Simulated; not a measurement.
# V_O(1) in CaWO₄ by PBEsol and HSE06

An O vacancy (V_O(1)) in CaWO₄ (C2/c), in a supercell of 96 atoms, run with PBEsol and with HSE06, both on PBEsol geometries. Chemical potentials are those of the pure elements in each functional. For O this is the O-rich limit, where the defect costs the most; other conditions shift all charge states alike. Each panel has its own valence edge at zero. The table lists the levels that lie inside the gap in both.

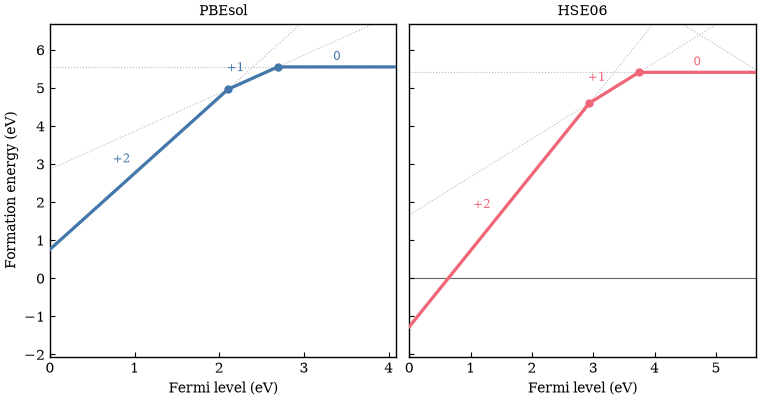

| level above the valence edge (eV) | PBEsol | HSE06 |
| --- | --- | --- |
| ε(+2/+1) | 2.10 | 2.94 |
| ε(+1/0) | 2.69 | 3.74 |
| gap | 4.09 | 5.65 |

The gap opens from 4.09 eV in PBEsol to 5.65 eV in HSE06. Through the gap the lowest state goes +2 → +1 → 0 in both. Of the levels inside both gaps, counted from each one's valence edge, ε(+1/0) moves the most, up by 1.05 eV. Under these conditions the neutral defect costs 5.55 eV in PBEsol and 5.41 eV in HSE06. Charge states from +2 to −1 were run. Charges whose carriers would sit in a band of the host aren't drawn. Where a line runs below zero the crystal would take up the defect until the Fermi level has moved. Dotted lines continue the other charge states.

Values given without a source come from calculations.

Wall times in the study that this comes from, which may hold more runs than are used here, on shared hosts:

| run | level | formula | atoms | charge | k-mesh | cutoff | hardware | runs | wall time |
| --- | --- | --- | --- | --- | --- | --- | --- | --- | --- |
| cell relaxation | PBEsol | CaWO4 | 12 | 0 | 6×6×7 | 420 eV | 32 threads of Arm Neoverse V2 | 1 | 19 s |
| DFPT phonons | PBEsol | CaWO4 | 12 | 0 | 5×5×7 | 420 eV | 32 threads of Arm Neoverse V2 | 1 | 81 s |
| relaxation of atoms | PBEsol, spin-polarised | Ca16W16O63 | 95 | -1 to +1 | 1×1×1 | 420 eV | 1 × NVIDIA GB200 with 32 threads of Arm Neoverse V2 | 2 | 6.9 to 8.7 s each |
| relaxation of atoms | PBEsol | Ca16W16O63 | 95 | 0 to +2 | 1×1×1 | 420 eV | 1 × NVIDIA GB200 with 32 threads of Arm Neoverse V2 | 2 | 6.4 to 14 s each |
| relaxation of atoms and bands | PBEsol | CaWO4 | 24 | 0 | 1×2×2 | 420 eV | 32 threads of Arm Neoverse V2 | 1 | 22 s |
| place-levels (post-processing) | PBEsol | Ca16W16O63 | 95 | 0 | – | – | 32 threads of Arm Neoverse V2 | 1 | 0.14 s |
| SCF and fields at the nuclei, from a saved state | HSE06, spin-polarised | Ca16W16O63 | 95 | -1 to +1 | 1×1×1 | 420 eV | 1 × NVIDIA GB200 with 32 threads of Arm Neoverse V2 | 2 | 22 to 23 s each |
| SCF, from a saved state | HSE06 | Ca16W16O63 | 95 | 0 to +2 | 1×1×1 | 420 eV | 1 × NVIDIA GB200 with 32 threads of Arm Neoverse V2 | 2 | 9.5 to 9.9 s each |
| SCF | HSE06 | Ca16W16O63 | 95 | 0 | 1×1×1 | 420 eV | 1 × NVIDIA GB200 with 32 threads of Arm Neoverse V2 | 1 | 8.8 s |
| SCF and bands | HSE06 | CaWO4 | 24 | 0 | 1×2×2 | 420 eV | 1 × NVIDIA GB200 with 32 threads of Arm Neoverse V2 | 1 | 5.5 min |
| place-levels (post-processing) | HSE06 | Ca16W16O63 | 95 | 0 | – | – | 32 threads of Arm Neoverse V2 | 1 | 0.28 s |

Each time is that of one step. Some steps read the files of earlier runs, which need not all be listed here.
